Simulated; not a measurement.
# LiTmF4: what a guessed cell relaxes into, part 2 of 2

Where does this trial cell of LiTmF4 go when cell and atoms are let free?

DFT PBE, scalar-relativistic, plane waves, PAW; 4f electrons in the core of a trivalent norm-conserving potential. The steps go on from the part before.

### Step 4. Final relaxation

The end of the coarse run is made exact in the group found at a tolerance of 0.06 Å and reduced to its primitive cell.

input.yaml reads:

```yaml
crystal:
  lattice:
    - [0.0, 3.2436742303, 3.2436742303]
    - [3.2436742303, 0.0, 3.2436742303]
    - [3.2436742303, 3.2436742303, 0.0]
  atoms:
    - { symbol: Li, position: [0.25, 0.25, 0.25] }
    - { symbol: Tm, position: [0.0, 0.0, 0.0] }
    - { symbol: F, position: [0.6251918234, 0.6251918234, 0.6251918234] }
    - { symbol: F, position: [0.6251918234, 0.6251918234, 0.1244245297] }
    - { symbol: F, position: [0.6251918234, 0.1244245297, 0.6251918234] }
    - { symbol: F, position: [0.1244245297, 0.6251918234, 0.6251918234] }
basis:
  ecutwfc: 690
kpoints:
  mp_grid: { grid: [8, 8, 8] }
hamiltonian:
  xc: pbe
  pseudopotentials:
    kind: paw
    paw: { Tm: "pseudopotentials/pbe/nc/lanthanide_3plus/Tm.nc.paw" }
scf:
  occupations: { method: gaussian, width: 0.02 }
output:
  forces: true
  stress: true
  eigenvalues: true
  write_density: true
  write_potential: true
  elf: true
  volumetric_format: npy
relax:
  adjacent_minimum: "off"
  f_tol: 0.01
  max_steps: 80
  cell: { stress_tol: 0.05 }
```

Started as:

```sh
> dft run input.yaml --threads 1 --pin off --max-ram 2560MiB --backend cpu --events-out ev --progress --plain --runs-dir out
```

Output, cut to the lines that bear on the results:

```text
Warning: RAYON_NUM_THREADS=1 ignored (pool sized by the plan → 1); use --threads N
Tm: read from a norm-conserving record beside PAW files; such a site has no one-centre terms, and under a hybrid no exact exchange with its core (scaled_semilocal), whatever hamiltonian.pseudopotentials.frozen_core_exchange says
[...]
Pseudopotentials: kind: paw
Pseudopotential: Li, paw, valence charge 3, recommended cutoff 420 eV (normal), Li.paw
Pseudopotential: Tm, nc, valence charge 11, recommended cutoff 680.284656 eV (normal), <dir>
Pseudopotential: F, paw, valence charge 7, recommended cutoff 420 eV (normal), F.paw
Functional definition: PBE
[...]
Crystal: 6 atoms, lattice volume = 68.256 Å³
Basis set: ecut = 690 eV, 2741 PW (Γ), exchange–correlation on 80×80×80 points (8 copies of the dense FFT grid, shifted against one another)
[...]
[... band rows left out ...]
[...]
--- Relaxed structure (2 steps of the walk, 2 accepted, 1 SCFs on fresh bases) ---
  F+E_penalty+E_count = -4686.45078545 eV   max|allowed force component| = 7.679e-4 eV/Å   (the final SCF, on the basis selected at the relaxed cell)
  cell:  # Å, volume = 68.1877 Å³
    - [7.6430580493433856e-34, 3.242589267659238, 3.242589267659238]
    - [3.242589267659238, 8.916901057567282e-34, 3.242589267659238]
    - [3.242589267659238, 3.242589267659238, 1.1974124277304636e-33]
  atoms:
    - { symbol: Li, position: [0.24999999999999997, 0.24999999999999997, 0.24999999999999997] }
    - { symbol: Tm, position: [1.735593921945499e-18, 1.7335048516206376e-18, 1.7352457435580226e-18] }
    - { symbol: F, position: [0.6252003923058695, 0.6252003923058695, 0.6252003923058695] }
    - { symbol: F, position: [0.6252003923058695, 0.6252003923058695, 0.12439882308239125] }
    - { symbol: F, position: [0.6252003923058695, 0.12439882308239125, 0.6252003923058695] }
    - { symbol: F, position: [0.12439882308239125, 0.6252003923058695, 0.6252003923058695] }
```

It took 37 s on 1 thread of Intel Xeon at 2.70GHz, shared host; peak memory 0.41 GiB.

Step by step:

```csv
step,energy from step 1 (eV/cell),largest force component (eV/Å),pressure (GPa),volume (Å³)
1,0.0000,0.0012,-0.08,68.26
2,-0.0001,0.0008,0.01,68.19
3,0.0000,0.0008,0.01,68.19
```

Step 1 is the start. Step 3 repeats the geometry before it on a plane-wave basis chosen anew for that cell, so its energy need not be comparable with the rows above.

Lengths and angles in the start's conventional setting:

|  | before | after | change |
| --- | --- | --- | --- |
| a (Å) | 6.487 | 6.485 | 0.0 % |
| b (Å) | 6.487 | 6.485 | 0.0 % |
| c (Å) | 6.487 | 6.485 | 0.0 % |
| volume (Å³/atom) | 11.38 | 11.36 | -0.1 % |
| shortest distance (Å) | 2.290 | 2.289 | 0.0 % |
| space group (0.01 Å) | F-43m | F-43m | same |

The run keeps the 24 symmetry operations of the start, so it could not have lowered the symmetry.

The maps below are laid out on this run's own conventional cell (a, b, c = 6.485, 6.485, 6.485 Å).

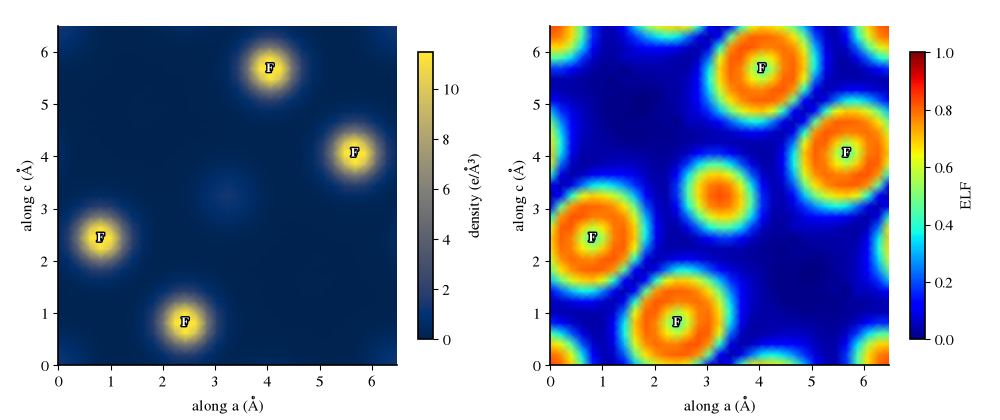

Density (left) and ELF (right) in a lattice plane of the grid's cell (edges 6.49 and 6.49 Å, at 0.125 of the third edge), which holds F. Only atoms in the plane are labelled; the density scale stops at 11.45 e/Å³. Both are smooth fields of the valence electrons: close to the nuclei they are not physical.

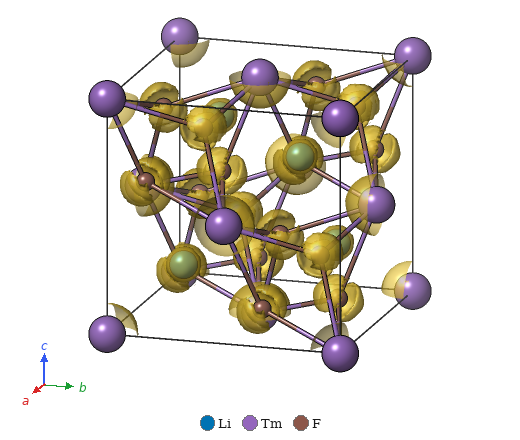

Surface of ELF = 0.80, drawn in one cell.

Outside the cores ELF peaks at 0.86 in the shell around F, 0.6 Å from F.

### Step 5. The same system, input altered

input.yaml, as its differences from that of step 4:

```diff
@@ -15,3 +15,3 @@
 kpoints:
-  mp_grid: { grid: [8, 8, 8] }
+  mp_grid: { grid: [0, 8, 8] }
 hamiltonian:
@@ -23,10 +23,7 @@
   occupations: { method: gaussian, width: 0.02 }
+  max_iter: 75
 output:
   forces: true
+  eigenvalues: true
   stress: true
-  eigenvalues: true
-  write_density: true
-  write_potential: true
-  elf: true
-  volumetric_format: npy
 relax:
```

Started as:

```sh
> dft run input.yaml --threads 1 --pin off --max-ram 2560MiB --backend cpu --events-out ev --progress --plain --runs-dir out
```

Output:

```text
Error: invalid value for `kpoints.mp_grid.grid`: each dimension must be in 1..=255
```

It took 0.12 s on 1 thread of Intel Xeon at 2.70GHz, shared host; peak memory 0.076 GiB.

### Step 6. Why it ended so

Nothing was computed: the input was turned down at the start. It says: «invalid value for `kpoints.mp_grid.grid`: each dimension must be in 1..=255»

In the input, kpoints.mp_grid.grid is [0, 8, 8]. The mesh can't be built from what was typed.

The cure: set kpoints.mp_grid.grid to [8, 8, 8].

### Step 7. Summary of results

This closing draws on all 2 parts. Changes of volume or cell count from the first structure of part 1.

```
                                                              quantity                                                                      value
                                symmetry at the end (tolerance 0.02 Å)                                                space group F-43m (No. 216)
                                                     conventional cell  a = 6.485 Å, b = 6.485 Å, c = 6.485 Å, α = 90.00°, β = 90.00°, γ = 90.00°
                                                                volume                                                              11.36 Å³/atom
energy over the elements (uncorrected; H, N, O, F and Cl as molecules)                                                              -1.92 eV/atom
                                                       gap on the mesh                                                                    0.77 eV
```

In words: The space group F-43m (No. 216) is kept, and the volume per atom shrinks by 7.2 % from the first guess. A negative formation energy is needed for stability but isn't enough; other structures and compounds were not set against it here. No finished test with a distortion of lower symmetry is shown, so the end may be a saddle point. These runs have no spin-orbit coupling; with Tm it would split and shift bands. The lanthanide's 4f electrons sit in the core of its potential, so it is trivalent by construction and shows no f bands or moments.
